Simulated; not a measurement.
# WSe2: Ti on a W site, part 2 of 3

What does Ti on a W site do to the electrons of WSe2 (P-6m2 host)? The defect is relaxed in a supercell and its densities are compared with the perfect crystal's.

DFT PBE, scalar-relativistic, plane waves, PAW.

## Step 4: The neutral defect

input.yaml

```yaml
crystal:
  lattice:
    - [-6.635875, 11.493672, 1.0e-06]
    - [6.635876, 11.493672, 2.0e-06]
    - [1.658969, 2.873418, -16.658142]
  atoms:
    - { symbol: Ti, position: [0.4998293347, 0.0016905365, -0.000141379], spin: 0.2 }
    - { symbol: W, position: [0.4996419893, 0.2525818293, -0.0001560335] }
    - { symbol: W, position: [0.7523488355, 0.0009596384, -0.0001586156], spin: -0.07 }
    - { symbol: W, position: [2.98967e-05, 0.0001830423, -0.0001885314] }
    - { symbol: W, position: [-0.0005929698, 0.2503106025, -0.0002082771] }
    - { symbol: W, position: [-0.0003557231, 0.5000386998, -0.0001839637] }
    - { symbol: W, position: [-0.0016944246, 0.7511887194, -0.0001619565] }
    - { symbol: W, position: [0.2451827425, 0.001987907, -0.0001985577], spin: 0.12 }
    - { symbol: W, position: [0.2472997633, 0.2531748512, -0.0001998291], spin: -0.06 }
    - { symbol: W, position: [0.250798832, 0.4986304605, -0.0001635875] }
    - { symbol: W, position: [0.5000953587, 0.5002823303, -0.0001842073] }
    - { symbol: W, position: [0.5016700972, 0.7450420487, -0.0001990217], spin: 0.14 }
    - { symbol: W, position: [0.7502391859, 0.2504276446, -0.0001854388] }
    - { symbol: W, position: [0.7500645632, 0.4997159078, -0.0001954237] }
    - { symbol: W, position: [0.7533931066, 0.7460479742, -0.0001754974], spin: -0.11 }
    - { symbol: W, position: [0.2506270114, 0.7510940963, -0.0001818907] }
    - { symbol: Se, position: [0.834227689, 0.1092805733, 0.8989482685] }
    - { symbol: Se, position: [0.3303128512, 0.1095919188, 0.9008305708], spin: 0.2 }
    - { symbol: Se, position: [0.3334747344, 0.3583274021, 0.8987192256] }
    - { symbol: Se, position: [0.3331045486, 0.608774077, 0.8995853917] }
    - { symbol: Se, position: [0.5847181709, 0.1097055781, 0.9004253412], spin: 0.2 }
    - { symbol: Se, position: [0.5835200993, 0.3594502342, 0.8991507408] }
    - { symbol: Se, position: [0.8332299256, 0.3587578474, 0.898944814] }
    - { symbol: Se, position: [0.8343955578, 0.606951877, 0.89867505] }
    - { symbol: Se, position: [0.8322925355, 0.8591807231, 0.8990929125] }
    - { symbol: Se, position: [0.0810904575, 0.1096842453, 0.8985490298] }
    - { symbol: Se, position: [0.0820203536, 0.3595519744, 0.8989959351] }
    - { symbol: Se, position: [0.0832288166, 0.6086774258, 0.8997006403] }
    - { symbol: Se, position: [0.083375612, 0.8584463935, 0.8994863306] }
    - { symbol: Se, position: [0.3339351145, 0.8593252143, 0.8994238948] }
    - { symbol: Se, position: [0.584159989, 0.6065811562, 0.8984298663] }
    - { symbol: Se, position: [0.5846973418, 0.8551605723, 0.9013265998], spin: 0.2 }
    - { symbol: Se, position: [0.8342819677, 0.058858573, 0.1006989089] }
    - { symbol: Se, position: [0.3303129106, 0.0601107814, 0.0988011216], spin: 0.2 }
    - { symbol: Se, position: [0.3334774066, 0.3077462076, 0.1009426742] }
    - { symbol: Se, position: [0.3331253978, 0.5586723485, 0.1000710775] }
    - { symbol: Se, position: [0.5847684121, 0.0599844512, 0.099305234], spin: 0.2 }
    - { symbol: Se, position: [0.5835517331, 0.3091345521, 0.100497572] }
    - { symbol: Se, position: [0.833257989, 0.3083252015, 0.100657627] }
    - { symbol: Se, position: [0.8344072455, 0.556341141, 0.1009569649] }
    - { symbol: Se, position: [0.8323117726, 0.8087831438, 0.1005859529] }
    - { symbol: Se, position: [0.0811179388, 0.0590850465, 0.1010366288] }
    - { symbol: Se, position: [0.0820205444, 0.3091361036, 0.1006063664] }
    - { symbol: Se, position: [0.0832242876, 0.5585920269, 0.0999641133] }
    - { symbol: Se, position: [0.0833956334, 0.8083030038, 0.1001678798] }
    - { symbol: Se, position: [0.3339521021, 0.8091755115, 0.1001689604] }
    - { symbol: Se, position: [0.5841685271, 0.5559021734, 0.1011809979] }
    - { symbol: Se, position: [0.5847213062, 0.8058365716, 0.09839439], spin: 0.2 }
magnetization:
  spin_polarized: true
basis:
  ecutwfc: 420
  fft_grid_basis: typed
kpoints:
  mp_grid: { grid: [1, 1, 1] }
hamiltonian:
  xc: pbe
  pseudopotentials: { kind: paw }
scf:
  occupations: { method: gaussian, width: 0.05 }
output:
  forces: true
  stress: false
  eigenvalues: true
  bader: true
  write_density: true
  volumetric_format: npy
  populations: true
```

Command:

```
$ dft run input.yaml --threads 8 --pin off --max-ram 16384MiB --backend cpu --events-out ev --progress --plain --runs-dir out
```

Output:

```text
Warning: RAYON_NUM_THREADS=8 ignored (pool sized by the plan → 8); use --threads N
Engine: dft, aarch64-unknown-linux-gnu
Pseudopotentials: kind: paw
Pseudopotential: Ti, paw, valence charge 12, recommended cutoff 420 eV (normal), Ti.paw
Pseudopotential: W, paw, valence charge 14, recommended cutoff 420 eV (normal), W.paw
Pseudopotential: Se, paw, valence charge 16, recommended cutoff 420 eV (normal), Se.paw
Functional definition: PBE
  parameter kappa = 0.804
  parameter beta = 0.06672455060314922
  exchange = pbe_x(kappa = kappa, mu = beta*pi^2/3)
  correlation = pbe_c(beta = beta)
Crystal: 48 atoms, lattice volume = 2541.052 Å³
Basis set: ecut = 420 eV, 49711 PW (Γ), exchange–correlation on 180×180×240 points (8 copies of the dense FFT grid, shifted against one another)
Bands: 442, of which v1, the nominal top of the filled ones, is band 367 counted from 1 (366 counted from 0)
Symmetry: 1 space group operations
Space group: P1 (ITA 1), of the structure as read, at distance tolerance 1.4e-4 Å
Magnetic group: BNS 1.1 (UNI 1), of the structure as read, at distance tolerance 1.4e-4 Å
k-points: 1
Non-local potential: Ti, projectors of the file, l = 0: 3, l = 1: 2, l = 2: 3, l = 3: 1
Non-local potential: W, projectors of the file, l = 0: 3, l = 1: 2, l = 2: 2, l = 3: 1
Non-local potential: Se, projectors of the file, l = 0: 2, l = 1: 2, l = 2: 3, l = 3: 1
PAW form: soft (Blöchl's): semilocal exchange-correlation on the pseudo side does not see the compensation charge
PAW one-centre angular grid: Ti, 590 points (default); XC on 64 Gauss nodes
PAW one-centre angular grid: W, 590 points (default); XC on 64 Gauss nodes
PAW one-centre angular grid: Se, 590 points (default); XC on 64 Gauss nodes
Initial density: superposition of atomic densities (neutral atoms: chi_scale 0, normalization atom)
Starting moments: Σ|m| = 1.9 μB on 12 of 48 sites
Initial wavefunctions: pseudopotential atomic-orbital guess
Functional: x = pbe(κ = 0.804, μ = 0.2195149727645171), c = pbe(β = 0.06672455060314922)
iter 1 solved again at ethr=2.46e-3 eV; its pass at ethr=3.10e-3 eV (dr2=1.81e1 eV) is discarded
SCF iter   1: F=—  HF=-333311.725751 eV  |F-HF|=—  |Δ(HF+E_count)|=         —  Δρ=1.05e-2 (↑1.05e-2 ↓1.05e-2)  dr2=1.82e1  dr2_m=5.45e-2  M=0.021 μB ∫|m|=0.257 μB  β_m=0.30  ethr=2.46e-3  ⟨swp⟩=1.0  Hψ=4549  notcnv=0
Mixer restart at iter 1: flushing history
preconditioner: auto → Resta (q_TF=auto, 2.218 Å⁻¹)  ε∞=3.0  [insulator: Δε(μ)=0.159 eV  Ē_g=8.734 eV  σ=0.050 eV  W_gap=0.98  n_scr=456 (ndim 8)  ℏωp=12.5 eV  f_vac=0.593  D(μ)=2.08/eV (n_scr^D=2)  ε∞_Penn≈3.0  vacuum switching on, ρ_ref=5.5e-3 e/Å³]
spin=Collinear: Resta preconditioning applied to the charge; magnetization (m = ρ↑ − ρ↓) channel mixes plain (no charge-response kernel on spin).
SCF iter   2: F=—  HF=-333309.874800 eV  |F-HF|=—  |Δ(HF+E_count)|=    1.85e0  Δρ=7.46e-3 (↑7.31e-3 ↓7.46e-3)  dr2=7.42e0  dr2_m=2.63e-2  M=0.062 μB ∫|m|=0.260 μB  β_m=0.55  ethr=2.46e-3  ⟨swp⟩=2.0  Hψ=1181  notcnv=0
SCF iter   3: F=—  HF=-333310.820167 eV  |F-HF|=—  |Δ(HF+E_count)|=   9.45e-1  Δρ=3.46e-3 (↑3.46e-3 ↓3.45e-3)  dr2=4.58e0  dr2_m=4.12e-3  M=0.097 μB ∫|m|=0.501 μB  β_m=0.46  ethr=1.01e-3  ⟨swp⟩=5.0  Hψ=1580  notcnv=0
SCF iter   4: F=—  HF=-333310.518542 eV  |F-HF|=—  |Δ(HF+E_count)|=   3.02e-1  Δρ=1.61e-3 (↑1.61e-3 ↓1.60e-3)  dr2=6.75e-1  dr2_m=1.20e-3  M=0.075 μB ∫|m|=0.459 μB  β_m=0.50  ethr=6.24e-4  ⟨swp⟩=2.0  Hψ=1104  notcnv=0  defer=126
SCF iter   5: F=—  HF=-333310.550943 eV  |F-HF|=—  |Δ(HF+E_count)|=   3.24e-2  Δρ=9.75e-4 (↑9.42e-4 ↓9.75e-4)  dr2=3.62e-1  dr2_m=2.05e-3  M=0.059 μB ∫|m|=0.657 μB  β_m=0.43  ethr=9.20e-5  ⟨swp⟩=2.0  Hψ=1130  notcnv=0  defer=126
SCF iter   6: F=—  HF=-333310.531806 eV  |F-HF|=—  |Δ(HF+E_count)|=   1.91e-2  Δρ=4.39e-4 (↑4.11e-4 ↓4.39e-4)  dr2=1.35e-2  dr2_m=2.29e-3  M=0.041 μB ∫|m|=0.788 μB  β_m=0.52  ethr=4.93e-5  ⟨swp⟩=2.0  Hψ=1016  notcnv=0  defer=126
SCF iter   7: F=—  HF=-333310.537663 eV  |F-HF|=—  |Δ(HF+E_count)|=   5.86e-3  Δρ=3.40e-4 (↑3.40e-4 ↓3.40e-4)  dr2=4.51e-3  dr2_m=2.08e-3  M=0.027 μB ∫|m|=0.976 μB  β_m=0.66  ethr=1.84e-6  ⟨swp⟩=2.0  Hψ=1588  notcnv=0  defer=126
SCF iter   8: F=—  HF=-333310.543804 eV  |F-HF|=—  |Δ(HF+E_count)|=   6.14e-3  Δρ=2.76e-4 (↑2.54e-4 ↓2.76e-4)  dr2=6.84e-3  dr2_m=1.18e-3  M=0.015 μB ∫|m|=1.205 μB  β_m=0.67  ethr=6.14e-7  ⟨swp⟩=2.5  Hψ=1613  notcnv=0  defer=126
[... 5 lines left out ...]
SCF iter  14: F=—  HF=-333310.545570 eV  |F-HF|=—  |Δ(HF+E_count)|=   1.87e-6  Δρ=8.37e-6 (↑8.37e-6 ↓6.46e-6)  dr2=1.32e-5  dr2_m=4.36e-7  M=0.003 μB ∫|m|=1.494 μB  β_m=0.43  ethr=6.48e-9  ⟨swp⟩=2.0  Hψ=1589  notcnv=0  defer=122
SCF iter  15: F=—  HF=-333310.545571 eV  |F-HF|=—  |Δ(HF+E_count)|=   6.53e-7  Δρ=4.52e-6 (↑4.52e-6 ↓4.15e-6)  dr2=1.34e-6  dr2_m=2.34e-7  M=0.003 μB ∫|m|=1.494 μB  β_m=0.56  ethr=1.80e-9  ⟨swp⟩=2.0  Hψ=1031  notcnv=0  defer=122
SCF iter  16: F=—  HF=-333310.545573 eV  |F-HF|=—  |Δ(HF+E_count)|=   1.64e-6  Δρ=2.90e-6 (↑2.90e-6 ↓2.75e-6)  dr2=9.77e-7  dr2_m=1.14e-7  M=0.003 μB ∫|m|=1.495 μB  β_m=0.57  ethr=1.83e-10  ⟨swp⟩=2.0  Hψ=1222  notcnv=0  defer=122
SCF iter  17: F=—  HF=-333310.545573 eV  |F-HF|=—  |Δ(HF+E_count)|=   6.08e-7  Δρ=1.90e-6 (↑1.90e-6 ↓1.90e-6)  dr2=4.75e-7  dr2_m=5.13e-8  M=0.003 μB ∫|m|=1.496 μB  β_m=0.55  ethr=1.33e-10  ⟨swp⟩=2.0  Hψ=1174  notcnv=0  defer=122
SCF iter  18: F=—  HF=-333310.545573 eV  |F-HF|=—  |Δ(HF+E_count)|=   1.02e-8  Δρ=1.39e-6 (↑1.39e-6 ↓1.27e-6)  dr2=1.66e-7  dr2_m=3.12e-8  M=0.003 μB ∫|m|=1.496 μB  β_m=0.58  ethr=6.47e-11  ⟨swp⟩=2.0  Hψ=1382  notcnv=0  defer=122
SCF iter  19: F=—  HF=-333310.545573 eV  |F-HF|=—  |Δ(HF+E_count)|=   9.87e-8  Δρ=1.09e-6 (↑1.09e-6 ↓9.71e-7)  dr2=8.68e-8  dr2_m=1.87e-8  M=0.003 μB ∫|m|=1.496 μB  β_m=0.60  ethr=2.26e-11  ⟨swp⟩=2.0  Hψ=1174  notcnv=0  defer=122
SCF iter  20: F=—  HF=-333310.545573 eV  |F-HF|=—  |Δ(HF+E_count)|=   2.73e-8  Δρ=8.20e-7 (↑6.82e-7 ↓8.20e-7)  dr2=4.30e-8  dr2_m=9.74e-9  M=0.003 μB ∫|m|=1.496 μB  β_m=0.61  ethr=1.18e-11  ⟨swp⟩=2.0  Hψ=1588  notcnv=0  defer=122
SCF iter  21: F=—  HF=-333310.545573 eV  |F-HF|=—  |Δ(HF+E_count)|=   1.87e-8  Δρ=6.07e-7 (↑6.07e-7 ↓4.76e-7)  dr2=3.13e-8  dr2_m=5.05e-9  M=0.003 μB ∫|m|=1.496 μB  β_m=0.56  ethr=5.86e-12  ⟨swp⟩=2.0  Hψ=1590  notcnv=0  defer=122
SCF iter  22: F=—  HF=-333310.545573 eV  |F-HF|=—  |Δ(HF+E_count)|=   7.80e-9  Δρ=3.02e-7 (↑3.02e-7 ↓1.80e-7)  dr2=8.55e-9  dr2_m=8.66e-10  M=0.003 μB ∫|m|=1.496 μB  β_m=0.61  ethr=4.26e-12  ⟨swp⟩=12.0  Hψ=3999  notcnv=0
SCF iter  23: F=-333310.545573 eV  HF=-333310.545573 eV  |F-HF|=1.74e-8  |Δ(HF+E_count)|=   4.66e-9  Δρ=2.54e-7 (↑1.53e-7 ↓2.54e-7)  dr2=1.88e-8  dr2_m=1.57e-10  M=0.003 μB ∫|m|=1.497 μB  ethr=1.16e-12  ⟨swp⟩=4.0  Hψ=1891  notcnv=0
SCF 1 converged in 23 iterations: F = -333310.545573 eV  dr2 = 1.88e-8
SCF converged after 23 iterations
Magnetization: 0.0033 μB (367.0017 up, 366.9983 down)
Absolute magnetization: 1.5283 μB (∫|ρ↑−ρ↓|, with the PAW one-centre terms)
Spin contamination: 0.5589 ħ² per cell (⟨S²⟩ above its minimum at these occupations)
Per-site moments (μB) at R_I (Å): [(-0.007144175369057539, 1.0495873170319872), (-0.00492861047020619, 1.0464281379426685), (-0.07026367753161274, 1.0452063374510152), (-0.0013331791705385656, 1.047876494178841), (-0.014853586019568517, 1.0492444779318197), (0.004839522284493918, 1.0472701376521625), (0.0021817094439420407, 1.0481566419449937), (0.11914682833872686, 1.043537602641778), (-0.05824425358582399, 1.0459022305895498), (-0.00043046247450251643, 1.0483722565892593), (-0.0034226894026158187, 1.0475947337836928), (0.13672268906656432, 1.0432413949124253), (0.02346613219403777, 1.0490623719961205), (-0.004635507006228756, 1.0492871413288731), (-0.11157876233408699, 1.0442902864540196), (-0.007493601563818117, 1.0481415460407335), (0.0005092540287379038, 1.0452063374510152), (0.01051114422762761, 1.0473340769694799), (-0.0004978317089837573, 1.0483722565892593), (0.0018751429623261068, 1.0493725060970458), (-0.013437539590185163, 1.0480070574708902), (0.0006515552779823679, 1.0464281379426685), (-2.8435502736524632e-5, 1.0490995754765302), (-0.00044152070911048944, 1.0442902864540196), (-0.0022563200705226047, 1.0482124282817644), (-0.0003565665521313144, 1.043713257319054), (-0.0007485115146991268, 1.0459022305895498), (-0.0026779035099918766, 1.0495828461601382), (0.0006226125043769035, 1.0491818333917327), (0.003953125061075312, 1.0481465977089397), (2.9467773610826414e-5, 1.0432413949124253), (0.0035489739770462225, 1.0470625484691625), (0.0005104768406627537, 1.0452918697944267), (0.010444914336231478, 1.0475039808831503), (-0.00047226751697284714, 1.048412617504047), (0.0018759276941871252, 1.0494101295755687), (-0.013441141222382056, 1.0480406866469834), (0.0006495302861239269, 1.0464355130922662), (-2.8067841655310527e-5, 1.0490623719961205), (-0.0004359218821077513, 1.0443554742726893), (-0.002248016519733999, 1.0481566419449937), (-0.00034917680595228313, 1.043537602641778), (-0.000745622892741673, 1.0459110274656025), (-0.002682637935374557, 1.0496437769202611), (0.0006178398498569137, 1.04922666257249), (0.003969503073265915, 1.0481415460407335), (2.4976728391538812e-5, 1.0432515629092733), (0.0035192030717316426, 1.047470132287359)]
Free energy (F): -333310.545573 eV
Harris-Foulkes:  -333310.545573 eV  (|F-HF|=1.74e-8)
Internal energy: -333310.544206 eV  (E = F + TS)
E sigma→0 (E₀):  -333310.544890 eV
Entropy (-TS):   -0.001367 eV (-0.028 meV/atom)
Fermi energy:    1.602246 eV
--- Per-component energies (eV) ---
  E_band       = -21444.025402
  E_kinetic    = 10833.256829
  E_local      = -508668.319182  (includes V_loc(G=0)·N_el)
  E_nonlocal   = -19032.050888
  E_hartree    = 248666.199416
  E_xc         = -7444.449199
  E_vxc        = -6856.922679  (∫ρ·V_xc dr)
  E_paw        = -190653.314136  (= ΣΔE_a)
  E_vpaw       = 4947.632575  (= ΣTr[D̂ρ^β])
  E_aug_tail   = -0.019735  (compensation charges beyond the density's cutoff)
  E_ewald      = 132988.152688
  E_smearing   = -0.001367  (= −TS)
  E_closure    = -0.000000  (closes the sum)
  Σ components = -333310.545573   (vs F -333310.545573, Δ=0.00e0)
--- Forces (eV/Å), atoms counted from 1 ---
  atom   1  Ti    -0.00646855    -0.00739984    -0.00039126
  atom   2  W      0.00544449     0.00242726    -0.00058819
  atom   3  W      0.00195861     0.00374347    -0.00244382
  atom   4  W      0.00407815     0.00204851    -0.00001884
  atom   5  W     -0.00060911     0.00017475    -0.00043663
  atom   6  W      0.00287259    -0.00964677     0.00059677
  atom   7  W      0.00029636     0.00157828     0.00022827
  atom   8  W      0.00597946     0.00345096     0.00211370
  atom   9  W      0.00543283     0.00616906    -0.00477148
  atom  10  W     -0.00261051    -0.00143272    -0.00043363
  atom  11  W     -0.00567655     0.00533500    -0.00053970
  atom  12  W     -0.00588197     0.00359881    -0.00534847
  atom  13  W     -0.00032692    -0.00218860     0.00014280
  atom  14  W      0.00197797     0.00121553    -0.00029246
  atom  15  W     -0.00266081     0.00028241    -0.00589355
  atom  16  W      0.00129038    -0.00675763    -0.00025214
  atom  17  Se     0.00445836    -0.00320228     0.00160167
  atom  18  Se    -0.00198699     0.00561014     0.00456929
  atom  19  Se    -0.00999138    -0.00231765     0.00123142
  atom  20  Se     0.00004142    -0.00009565     0.00261581
  atom  21  Se     0.00108433     0.00268616     0.00678768
  atom  22  Se    -0.00457770    -0.00457741     0.00052371
  atom  23  Se    -0.00094258    -0.00168548    -0.00296811
  atom  24  Se    -0.00099067     0.00151398     0.00062172
  atom  25  Se     0.00446334    -0.00161925     0.00180997
  atom  26  Se    -0.00060710     0.00258539     0.00043496
  atom  27  Se    -0.00338275     0.00209560     0.00011548
  atom  28  Se    -0.00162356     0.00126396     0.00091171
  atom  29  Se    -0.00103734     0.00056789     0.00336627
  atom  30  Se    -0.00055110     0.00611469     0.00023283
  atom  31  Se     0.00006724    -0.00265004     0.00139616
  atom  32  Se     0.00584377     0.00425648     0.00651213
  atom  33  Se     0.00630556    -0.00662978    -0.00094549
  atom  34  Se     0.00097936     0.00217960    -0.00385598
  atom  35  Se    -0.00743237    -0.00362368     0.00027843
  atom  36  Se    -0.00008679    -0.00193235    -0.00111290
  atom  37  Se     0.00376120     0.00075192    -0.00180155
  atom  38  Se    -0.00409873    -0.00629320    -0.00079826
  atom  39  Se    -0.00030732    -0.00190789     0.00259524
  atom  40  Se     0.00076622     0.00244302     0.00038971
  atom  41  Se     0.00619636    -0.00217631    -0.00003625
  atom  42  Se     0.00059781    -0.00051383    -0.00333148
  atom  43  Se    -0.00432226     0.00137577    -0.00003192
  atom  44  Se    -0.00125769     0.00171191    -0.00033132
  atom  45  Se    -0.00114912    -0.00119527    -0.00187164
  atom  46  Se    -0.00174894     0.00251420    -0.00323446
  atom  47  Se    -0.00005573    -0.00297125    -0.00139407
  atom  48  Se     0.00650725     0.00312517     0.00404785
  max |Σ_I F_I| component: 1.85e-5 eV/Å
--- Band table (eV) ---
[... 2 lines left out ...]
--- Löwdin populations: 48 sites ---
  site symbol       q [e]    m [muB]
     0     Ti     11.4341    -0.0109
     1      W     13.5959    -0.0088
     2      W     13.5868    -0.1124
     3      W     13.6121    -0.0017
     4      W     13.6052    -0.0209
     5      W     13.6095     0.0076
     6      W     13.5989     0.0040
     7      W     13.5763     0.1903
     8      W     13.5939    -0.0911
     9      W     13.5992    -0.0005
    10      W     13.6108    -0.0049
    11      W     13.5744     0.2177
    12      W     13.6024     0.0339
    13      W     13.6076    -0.0064
    14      W     13.5828    -0.1765
    15      W     13.5984    -0.0126
    16     Se     16.0853    -0.0004
    17     Se     16.1665     0.0174
    18     Se     16.0903     0.0003
    19     Se     16.0945     0.0034
    20     Se     16.1642    -0.0232
    21     Se     16.0876     0.0010
    22     Se     16.0929    -0.0000
    23     Se     16.0850    -0.0030
    24     Se     16.0920    -0.0008
    25     Se     16.0831     0.0010
    26     Se     16.0873    -0.0028
    27     Se     16.0952    -0.0052
    28     Se     16.0943     0.0011
    29     Se     16.0943     0.0027
    30     Se     16.0831     0.0020
    31     Se     16.1679     0.0056
    32     Se     16.0853    -0.0004
    33     Se     16.1665     0.0173
    34     Se     16.0903     0.0003
    35     Se     16.0946     0.0034
    36     Se     16.1644    -0.0232
    37     Se     16.0876     0.0010
    38     Se     16.0928    -0.0000
    39     Se     16.0850    -0.0030
    40     Se     16.0921    -0.0008
    41     Se     16.0829     0.0010
    42     Se     16.0872    -0.0028
    43     Se     16.0952    -0.0052
    44     Se     16.0944     0.0011
    45     Se     16.0941     0.0027
    46     Se     16.0831     0.0020
    47     Se     16.1684     0.0055
  spilling = 0.004474 (of n_electrons = 734.000000)
--- Bader charges: 48 sites ---
  site symbol  charge [e]  shift [e]    m [muB]
     0     Ti      1.4768     0.0002    -0.0085
     1      W      1.0844     0.0023    -0.0089
     2      W      1.0941     0.0023    -0.1031
     3      W      1.0813     0.0023    -0.0016
     4      W      1.0824     0.0022    -0.0190
     5      W      1.0861     0.0023     0.0070
     6      W      1.0898     0.0022     0.0034
     7      W      1.1054     0.0023     0.1722
     8      W      1.0879     0.0023    -0.0828
     9      W      1.0889     0.0022    -0.0005
    10      W      1.0836     0.0023    -0.0046
    11      W      1.1079     0.0023     0.1961
    12      W      1.0874     0.0022     0.0305
    13      W      1.0779     0.0022    -0.0058
    14      W      1.1001     0.0023    -0.1597
    15      W      1.0908     0.0022    -0.0108
    16     Se     -0.5375     0.0012    -0.0006
    17     Se     -0.6283     0.0007     0.0181
    18     Se     -0.5436     0.0011    -0.0026
    19     Se     -0.5438     0.0011     0.0032
    20     Se     -0.6290     0.0008    -0.0247
    21     Se     -0.5386     0.0012     0.0011
    22     Se     -0.5404     0.0011     0.0001
    23     Se     -0.5375     0.0012    -0.0035
    24     Se     -0.5436     0.0011    -0.0088
    25     Se     -0.5364     0.0012     0.0018
    26     Se     -0.5386     0.0011    -0.0028
    27     Se     -0.5440     0.0011    -0.0050
    28     Se     -0.5439     0.0011     0.0009
    29     Se     -0.5436     0.0011     0.0138
    30     Se     -0.5364     0.0012     0.0030
    31     Se     -0.6274     0.0007     0.0059
    32     Se     -0.5375     0.0012    -0.0006
    33     Se     -0.6284     0.0007     0.0180
    34     Se     -0.5436     0.0011    -0.0026
    35     Se     -0.5439     0.0011     0.0032
    36     Se     -0.6289     0.0008    -0.0247
    37     Se     -0.5386     0.0012     0.0011
    38     Se     -0.5403     0.0011     0.0001
    39     Se     -0.5374     0.0011    -0.0034
    40     Se     -0.5436     0.0011    -0.0088
    41     Se     -0.5363     0.0012     0.0018
    42     Se     -0.5385     0.0011    -0.0028
    43     Se     -0.5440     0.0011    -0.0050
    44     Se     -0.5438     0.0011     0.0009
    45     Se     -0.5437     0.0011     0.0139
    46     Se     -0.5364     0.0012     0.0030
    47     Se     -0.6273     0.0007     0.0058
  estimated error of the sums over rays = 8.8e-4 e
```

It took 3 min on 8 threads of Arm Neoverse V1, shared host; peak memory 5.9 GiB.

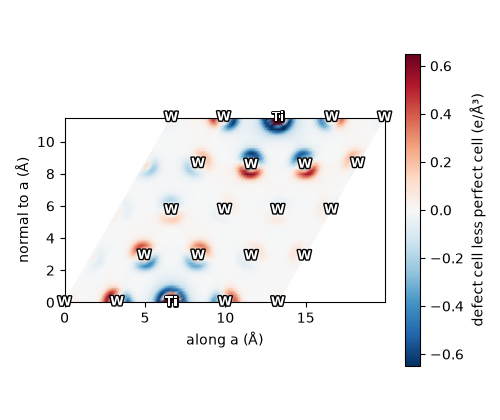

Density of the defect cell less that of the perfect one in a lattice plane of the grid's cell (edges 13.27 and 13.27 Å, at 1.000 of the third edge), which holds Ti and W; moved atoms show as pairs of gain and loss.

(Part 2 of 3 ends here.)
